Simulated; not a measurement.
# Angle-resolved view of the (110) face of bcc Ta (6-atom slab), part 2 of 3

Wanted: the bands by layer, the work function or ionisation potential, and valence spectra of the (110) face of bcc Ta (6-atom slab). Spin–orbit coupling is left out of the bands unless a step names it.

DFT, PBEsol, plane-wave PAW, scalar-relativistic; PAW set soft_1.

So far, work function, upper face (eV): step 3 (relaxation) 4.80.

## (4) Layer-resolved bands, DOS and potential

The main run: bands along the zone's path, each state's share in the top and middle regions, the DOS and the planar potential.

Input file input.yaml:

```yaml
crystal:
  lattice:
    - [2.8601008575, 0.0, 0.0]
    - [-3.81346781, 2.6965289483, 0.0]
    - [0.0, 0.0, 24.6763128564]
  atoms:
    - { symbol: Ta, position: [1.0, 1.0, 0.7299146856] }
    - { symbol: Ta, position: [1.0, 0.5, 0.6405972423] }
    - { symbol: Ta, position: [1.0, 1.0, 0.547317899] }
    - { symbol: Ta, position: [1.0, 0.5, 0.452682101] }
    - { symbol: Ta, position: [1.0, 1.0, 0.3594027577] }
    - { symbol: Ta, position: [1.0, 0.5, 0.2700853144] }
kpoints:
  mp_grid: { grid: [22, 22, 1] }
scf:
  occupations: { method: fermi_dirac, width: 0.05 }
  n_extra_bands: 8
hamiltonian:
  xc: pbesol
  pseudopotentials: { kind: paw, paw: { folder: soft_1 }, xc_functional: pbe }
output:
  forces: true
  write_potential: true
  volumetric_format: []
  dos:
    projected: true
    de: 0.05
    e_range: [-30, 12]
    method: { smearing: { sigma: 0.15, scheme: gaussian } }
  eigenstates:
    kpoints:
      - [0.5, 0.0, 0.0]
      - [0.45833333, 0.0, 0.0]
      - [0.41666667, 0.0, 0.0]
      - [0.375, 0.0, 0.0]
      - [0.33333333, 0.0, 0.0]
      - [0.29166667, 0.0, 0.0]
      # [... 32 more points ...]
      - [0.05, 0.05, 0.0]
      - [0.025, 0.025, 0.0]
    e_range: [-8.0, 4.0]
    unfold:
      supercell_matrix: [[1, 0, 0], [0, 1, 0], [0, 0, 1]]
      layers:
        axis: 3
        edges: [0.107987, 0.406042, 0.406142, 0.593857, 0.593957, 0.892013]
```

Run with:

```console
dft run input.yaml --threads 4 --pin off --max-ram 14336MiB --backend cpu --events-out ev --progress --plain --runs-dir out
```

Numbers of over 12 decimals in the logs are rounded to 6 here.

Output:

```text
[...]
Crystal: 6 atoms, lattice volume = 190.312 Å³
Basis set: ecut = 420 eV, 3733 PW (Γ), exchange–correlation on 40×64×360 points (8 copies of the dense FFT grid, shifted against one another)
Bands: 47, of which v1, the nominal top of the filled ones, is band 39 counted from 1 (38 counted from 0)
Symmetry: 8 space group operations
[...]
k-points: 133 of 484
[...]
SCF iter   1: F=—  HF=-58845.971856 eV  |F-HF|=—  |Δ(HF+E_count)|=         —  Δρ=5.02e-2  dr2=1.01e2  ethr=3.10e-3  ⟨swp⟩=9.3  Hψ=30235  notcnv=0  defer=8
[...]
SCF iter  10: F=-58841.956727 eV  HF=-58841.956727 eV  |F-HF|=2.27e-9  |Δ(HF+E_count)|=   3.16e-8  Δρ=1.42e-6  dr2=9.34e-9  ethr=1.28e-10  ⟨swp⟩=21.9  Hψ=56294  notcnv=0
SCF 1 converged in 10 iterations: F = -58841.956727 eV  dr2 = 9.34e-9
[...]
SCF converged after 10 iterations
Free energy (F): -58841.956727 eV
[...]
Internal energy: -58841.893512 eV  (E = F + TS)
E sigma→0 (E₀):  -58841.925119 eV
Entropy (-TS):   -0.063215 eV (-10.536 meV/atom)
Fermi energy:    8.500136 eV
[...]
--- Forces (eV/Å), atoms counted from 1 ---
  atom   1  Ta     0.00000000     0.00000000    -0.01046636
  atom   2  Ta     0.00000000    -0.00000000     0.00888655
  atom   3  Ta     0.00000000     0.00000000    -0.16409687
  atom   4  Ta     0.00000000    -0.00000000     0.16409687
  atom   5  Ta     0.00000000     0.00000000    -0.00888655
  atom   6  Ta     0.00000000    -0.00000000     0.01046636
  max |Σ_I F_I| component: 5.20e-18 eV/Å
--- Band table (eV; the first three rows and the last of 133) ---
  k-point 0: bands = [... 35 lower, 8.1250, 8.7279, 8.7352, 8.9244, 9.1338, 9.2027, 9.2049, 9.5712, ... 4 higher]
  k-point 1: bands = [... 35 lower, 8.1268, 8.6471, 8.7302, 8.8690, 9.1154, 9.2071, 9.2154, 9.4989, ... 4 higher]
  k-point 2: bands = [... 35 lower, 8.1245, 8.4497, 8.6483, 8.7908, 8.9911, 9.1441, 9.3194, 9.4208, ... 4 higher]
  k-point 132: bands = [... 35 lower, 7.5201, 8.7785, 8.8260, 10.3083, 10.4459, 10.5529, 10.6571, 10.8092, ... 4 higher]
```

Elapsed: 84 s, on 4 threads of AMD EPYC (Zen 3), shared host; peak memory 1.1 GiB.

This step gave:

* free energy: -58841.9567 eV
* energy at zero smearing: -58841.9251 eV
* smearing term TS: 0.06322 eV
* Fermi energy: 8.500 eV
* zero of energy: Fermi level
* share of occupied states in no projected shell: 0.0156 of the occupied states in the window
* DOS at the Fermi level: 7.668 states/eV/cell
* work function, upper face: 4.804 eV
* work function, lower face: 4.804 eV

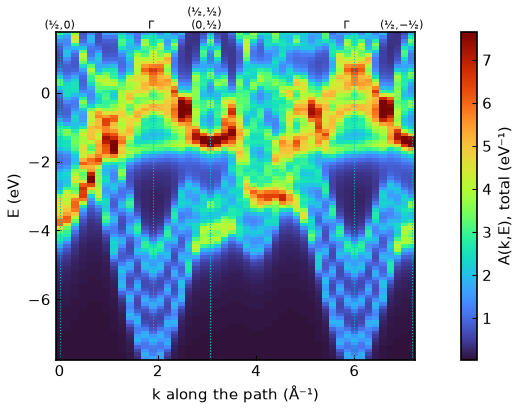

A(k,E), total over k along the path and E. Zero: Fermi level.

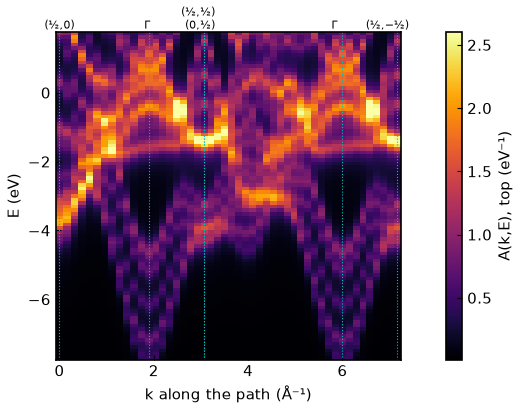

A(k,E), top over k along the path and E. Zero: Fermi level.

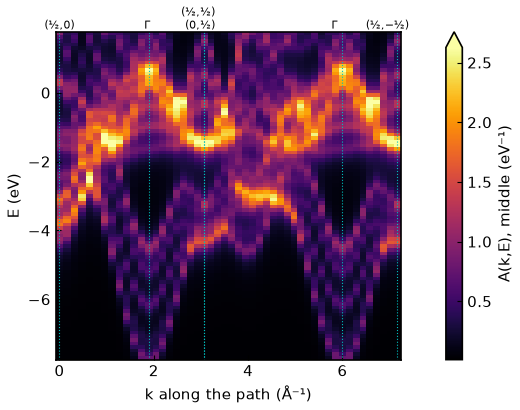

A(k,E), middle over k along the path and E. Zero: Fermi level.

Peaks of A(k,E) at the labelled points: for each region the eleven nearest the zero at most, each over 6 % of that point's highest, and the highest may be left out; weight and spread sum the levels within three half widths or 0.3 eV, so near peaks share levels. Peaks of the spectral function, the first 40 of 104 rows:

```csv
point,weight on,E (eV),A (1/eV),weight near the peak,rms spread of levels (eV)
"(½,0)",total,-3.78,6.189,6,0.29
"(½,0)",total,-3.14,4.671,4,0.202
"(½,0)",total,-2.42,2.264,1,0
"(½,0)",total,-1.5,2.476,3,0.229
"(½,0)",total,-1.14,3.049,3,0.229
"(½,0)",total,0.3,3.393,2,0.024
"(½,0)",top,-3.78,2.174,2.162,0.277
"(½,0)",top,-2.42,0.698,0.303,0
"(½,0)",top,-1.04,1.117,1.033,0.223
"(½,0)",top,0.3,0.998,0.578,0.024
"(½,0)",middle,-4.26,1.068,1.456,0.232
"(½,0)",middle,-3.8,1.85,1.674,0.285
"(½,0)",middle,-3.1,1.791,1.16,0.141
"(½,0)",middle,-2.42,0.868,0.394,0
"(½,0)",middle,-1.52,0.994,0.932,0.211
"(½,0)",middle,-1.2,0.922,0.932,0.211
"(½,0)",middle,0.3,1.397,0.843,0.024
Γ,total,-6.16,1.818,1,0
Γ,total,-5.18,2.051,2,0.259
Γ,total,-4.6,2.866,3,0.298
Γ,total,-1.56,3.282,3,0.291
Γ,total,-0.96,2.73,5,0.441
Γ,total,-0.4,5.354,4,0.246
Γ,total,0.66,6.639,8,0.337
Γ,total,1.08,4.307,6,0.35
Γ,total,1.58,2.652,3,0.228
Γ,top,-6.16,0.584,0.316,0
Γ,top,-5.18,0.722,0.788,0.258
Γ,top,-4.64,0.987,1.001,0.286
Γ,top,-1.56,1.286,1.028,0.254
Γ,top,-0.94,0.804,1.892,0.468
Γ,top,-0.42,2.053,1.428,0.208
Γ,top,0.32,1.77,1.728,0.203
Γ,top,0.66,1.957,2.629,0.358
Γ,top,1.12,1.707,2.063,0.337
Γ,middle,-7.2,0.32,0.621,0.24
Γ,middle,-6.16,0.649,0.368,0
Γ,middle,-5.18,0.606,0.423,0.238
Γ,middle,-4.5,1.092,0.703,0.072
Γ,middle,-1.62,0.745,0.396,0.054
```

The DOS has structure finer than the step of the table below, so its rows give means over 1 eV, whole bins alone (the curve runs from -9.57 to 1.43 eV). Peaks (eV: height): total -3.0: 6.59, -1.4: 11.5, -0.5: 10.7; Ta 5d -3.0: 5.56, -1.4: 11.0, -0.5: 9.12; Ta 6s -5.8: 0.812, -4.2: 1.48, -0.5: 1.07; Ta 6p* -3.0: 0.133, -1.4: 0.270, 0.3: 0.531.

* holds the states left over by the projection beside any projected weight of its own. Table of DOS by E, zero at the Fermi level; means over each step; values in states/eV/cell:

| E (eV) | total | Ta 5d | Ta 6s | Ta 6p* |
| --- | --- | --- | --- | --- |
| -9 | 0 | 0 | 0 | 0 |
| -8 | 0.0558 | 1.2e-4 | 0.0551 | 6.1e-4 |
| -7 | 0.366 | 0.00645 | 0.352 | 0.00807 |
| -6 | 0.677 | 0.0511 | 0.605 | 0.0212 |
| -5 | 1.33 | 0.342 | 0.943 | 0.0403 |
| -4 | 3.79 | 2.40 | 1.32 | 0.0727 |
| -3 | 5.39 | 4.46 | 0.823 | 0.106 |
| -2 | 4.60 | 4.32 | 0.171 | 0.105 |
| -1 | 9.24 | 8.53 | 0.425 | 0.281 |
| 0 | 7.86 | 6.64 | 0.709 | 0.505 |

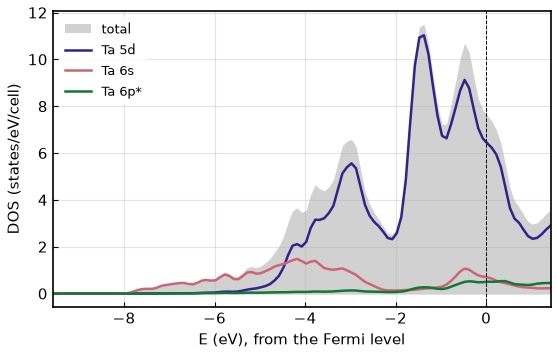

DOS against E.

This run's widths, added to any smearing of the DOS itself: Gaussian 0.6 eV, Lorentzian 0.1 eV plus 0.08 an eV of depth. Intensity against binding energy, zero at the Fermi level; values in % of the maximum within 13 eV:

```csv
binding energy (eV),21.2 eV,60 eV,1486.7 eV,5950 eV,8047.8 eV
-1,2.08,2.10,2.11,2.17,2.21
0,48.2,49.0,48.8,50.1,50.9
1,96.3,97.2,96.4,96.9,97.2
2,51.9,52.1,52.0,52.4,52.6
3,50.4,50.0,52.1,54.7,56.4
4,27.4,27.1,30.0,34.5,37.2
5,6.81,6.90,8.79,12.3,14.5
6,1.93,2.07,3.22,5.51,6.96
7,0.808,0.895,1.55,2.87,3.71
8,0.443,0.467,0.672,1.08,1.34
9,0.295,0.300,0.360,0.477,0.550
```

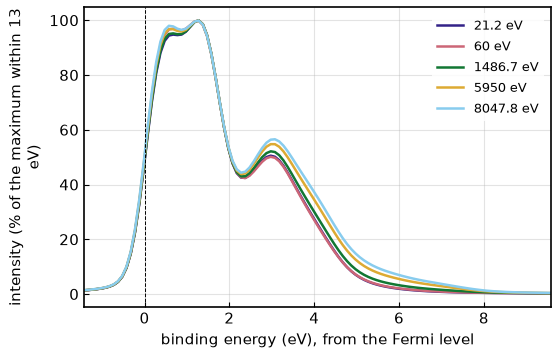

Intensity, plotted against binding energy.

Maxima picked by a test of local sharpness, so broad peaks and shoulders can be missing; peaks within 0.45 eV of a curve's cut are left out. Valence peaks, by row:

```csv
photon energy (eV),binding energy (eV),height (% of the maximum within 13 eV),main shell,its share (%)
21.2,3,50.56,Ta 5d,99.79
21.2,1.25,100,Ta 5d,99.85
60,3,50.14,Ta 5d,99.3
60,1.25,100,Ta 5d,99.8
60,0.65,96.98,Ta 5d,99.6
1487,3,52.18,Ta 5d,96.21
1487,1.25,100,Ta 5d,99.11
1487,0.65,95.26,Ta 5d,98.05
5950,3,54.86,Ta 5d,90.23
5950,1.25,100,Ta 5d,97.66
5950,0.6,96.94,Ta 5d,94.67
8048,3.05,56.61,Ta 5d,86.3
8048,1.25,100,Ta 5d,96.78
8048,0.6,98.08,Ta 5d,92.71
```

The planar mean, electrostatic potential oscillates, so the rows of the table below give means over windows of 2.26 Å about each position, cut where the curve ends. Its maxima inside the range that stand out by 2 % of the span (Å: eV): 7.8: -2.43, 10.0: -1.52, 12.3: -1.21, 14.7: -1.52, 16.9: -2.43. Its minima: 6.7: -18.3, 8.9: -18.1, 11.1: -17.9, 13.6: -17.9, 15.8: -18.1, 18.0: -18.3.

From the Fermi level. Table of planar mean, electrostatic potential by z; means over each step:

```
z (Å)  planar mean, electrostatic potential (eV)
 1.13                                       4.80
 3.39                                       4.72
 5.65                                      -4.65
 7.91                                      -10.5
10.17                                      -9.58
12.43                                      -9.25
14.69                                      -9.58
16.95                                      -10.5
19.21                                      -2.83
21.47                                       4.75
23.73                                       4.80
```

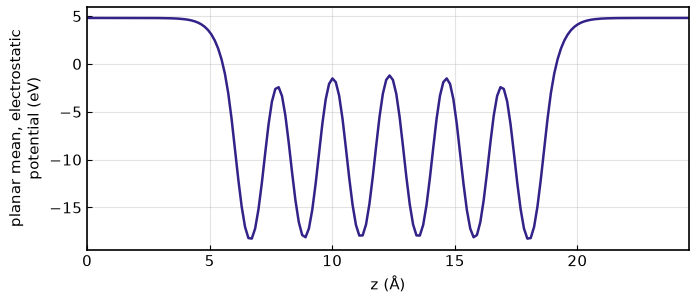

Planar mean, electrostatic potential, plotted against z.

Shapes are the site's partial DOS without matrix elements, which overweights lines from ligand s bands. The intensity, Ta L-beta5 by emission energy less the core level's binding energy, zero at the Fermi level; read off at these points:

```csv
emission energy less the core level's binding energy (eV),"intensity, Ta L-beta5 (% of the unpolarised maximum)"
-9.5,12.3
-9.0,13.9
-8.5,16.0
-8.0,18.4
-7.5,21.4
-7.0,25.2
-6.5,29.7
-6.0,35.3
-5.5,42.0
-5.0,49.8
-4.5,58.6
-4.0,67.8
-3.5,77.0
-3.0,85.5
-2.5,92.7
-2.0,97.8
-1.5,100.0
-1.0,98.1
-0.5,92.1
0.0,82.6
0.5,71.2
1.0,59.8
```

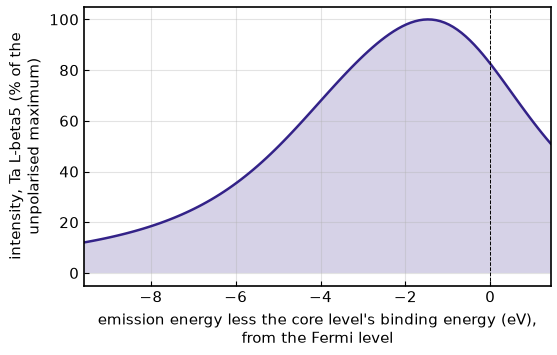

Intensity, Ta L-beta5 against emission energy less the core level's binding energy.

Sums over each group's atoms; left-over states aren't shared out by site. Site centres, by row:

| group | element | shell | occupied states | centre of occupied part (eV) | centre up to the window's top (eV) |
| --- | --- | --- | --- | --- | --- |
| layer 1 | Ta | 6s | 0.9327 | -3.413 | -2.858 |
| layer 1 | Ta | 5d | 3.981 | -1.606 | -1.082 |
| layer 2 | Ta | 6s | 0.8095 | -4.203 | -3.906 |
| layer 2 | Ta | 5d | 3.993 | -1.966 | -1.558 |
| layer 3 | Ta | 6s | 0.822 | -4.021 | -3.699 |
| layer 3 | Ta | 5d | 4.018 | -1.766 | -1.398 |
| middle | Ta | 6s | 0.822 | -4.021 | -3.699 |
| middle | Ta | 5d | 4.018 | -1.766 | -1.398 |
| other layers | Ta | 6s | 1.742 | -3.78 | -3.323 |
| other layers | Ta | 5d | 7.974 | -1.786 | -1.309 |

Window up to 1.4 eV. Shell moments, by row:

```csv
element,shell,occupied states an atom,centre of occupied part (eV),rms width of occupied part (eV),centre up to the window's top (eV),rms width up to the window's top (eV)
Ta,6s,0.8547,-3.857,1.918,-3.44,2.241
Ta,6p*,0.1474,-1.717,1.628,-0.6818,1.742
Ta,5d,3.997,-1.78,1.248,-1.338,1.468
```

Recipe: projected DOS times atomic cross section and asymmetry factor (unpolarised light, 60° from the beam), occupied states only, Fermi edge at 300 K, a Lorentzian width of 0.1 eV growing by 0.08 eV per eV of binding energy, and a resolution of 0.6 eV. Each atom is damped by exp[−depth/(λ cos θ)], θ = 0° from the normal, λ from the universal curve. The files freeze Ta 4f, so the spectra stop above those lines. Curves are cut 10 eV under the photon energy, above any shell that the free atom's threshold puts out of reach, or at the lower edge of the window: 9.6 eV at 21.2 eV, 9.6 eV at 60 eV, 9.6 eV at 1486.7 eV, 9.6 eV at 5950 eV and 9.6 eV at 8047.8 eV. A star in tables and legends marks shells that hold the states left over by the projection (1.6 % of the filled ones), a stand-in for orbitals that the files don't project on. Matrix elements of the solid and inelastic losses aren't modelled, nor non-dipole terms, which matter above 3 keV.

Share of each shell in the spectrum's area (%), by photon energy:

```
shell  21.2 eV  60 eV  1486.7 eV  5950 eV  8047.8 eV
Ta 6s      0.1    0.7        3.9     10.0       13.6
Ta 5d     99.7   99.2       95.9     89.4       85.7
```

Regions along c: top from 14.7 to 22.0 Å, middle from 10.0 to 14.7 Å.

States with weight above 0.08 nearest the zero at (½,0) of the zone, within the window kept, -7.8 to 1.7 eV (levels that the program groups as degenerate share a row):

```
E (eV)  weight, total  weight, top  weight, middle
 -3.58           1.00         0.46            0.08
 -3.34           1.00         0.43            0.14
 -3.12           1.00         0.28            0.44
 -3.07           1.00         0.25            0.50
 -2.41           1.00         0.30            0.39
 -1.53           1.00         0.27            0.46
 -1.18           1.00         0.32            0.35
 -0.98           1.00         0.44            0.12
  0.28           1.00         0.29            0.42
  0.33           1.00         0.29            0.42
```

States with weight above 0.08 nearest the zero at Γ of the zone, within the window kept, -7.8 to 1.7 eV (levels that the program groups as degenerate share a row):

```
E (eV)  weight, total  weight, top  weight, middle
 -0.97           1.00         0.23            0.55
 -0.49           1.00         0.43            0.14
 -0.38           1.00         0.47            0.05
 -0.38           1.00         0.30            0.40
  0.23           1.00         0.16            0.69
  0.23           1.00         0.43            0.13
  0.42           1.00         0.33            0.33
  0.63           1.00         0.24            0.53
  0.70           1.00         0.29            0.43
  0.70           1.00         0.28            0.44
```

States with weight above 0.08 nearest the zero at (0,½) of the zone, within the window kept, -7.8 to 1.7 eV (levels that the program groups as degenerate share a row):

| E (eV) | weight, total | weight, top | weight, middle |
| --- | --- | --- | --- |
| -4.33 | 2.00 | 0.54 | 0.92 |
| -3.92 | 2.00 | 0.84 | 0.32 |
| -3.26 | 2.00 | 0.64 | 0.71 |
| -1.54 | 2.00 | 0.47 | 1.05 |
| -1.42 | 2.00 | 0.80 | 0.41 |
| -1.35 | 2.00 | 0.70 | 0.60 |
| -0.33 | 2.00 | 0.64 | 0.72 |
| 0.52 | 2.00 | 0.68 | 0.63 |
| 1.50 | 2.00 | 0.71 | 0.58 |

States with weight above 0.08 nearest the zero at (½,½) of the zone, within the window kept, -7.8 to 1.7 eV (levels that the program groups as degenerate share a row):

```csv
E (eV),"weight, total","weight, top","weight, middle"
-4.33,2.00,0.54,0.92
-3.92,2.00,0.84,0.32
-3.26,2.00,0.64,0.71
-1.54,2.00,0.47,1.05
-1.42,2.00,0.80,0.41
-1.35,2.00,0.70,0.60
-0.33,2.00,0.64,0.72
0.52,2.00,0.68,0.63
1.50,2.00,0.71,0.58
```

The largest force component on a free atom is 0.010 eV/Å, so the atoms are at rest for these settings too. At the Fermi level the DOS is 7.67 states/eV a cell, and on the broadened curves Ta 5d holds 84 % of the total there.

[end of part 2 of 3]

[Logs are printed without paths, hosts, clocks, repeated set-up lines and the standing remarks that a program may print on its own settings, such as how far it seeks lower states.]

[Hosts, paths, dates, database ids (printed as entryN), source tags and the programs' standing remarks are cut or masked in the printed files.]

[Maps of the electrostatic potential energy from the program leave out the sawtooth potential of an applied field or a dipole correction, so their vacuum need not be flat; work functions include it.]
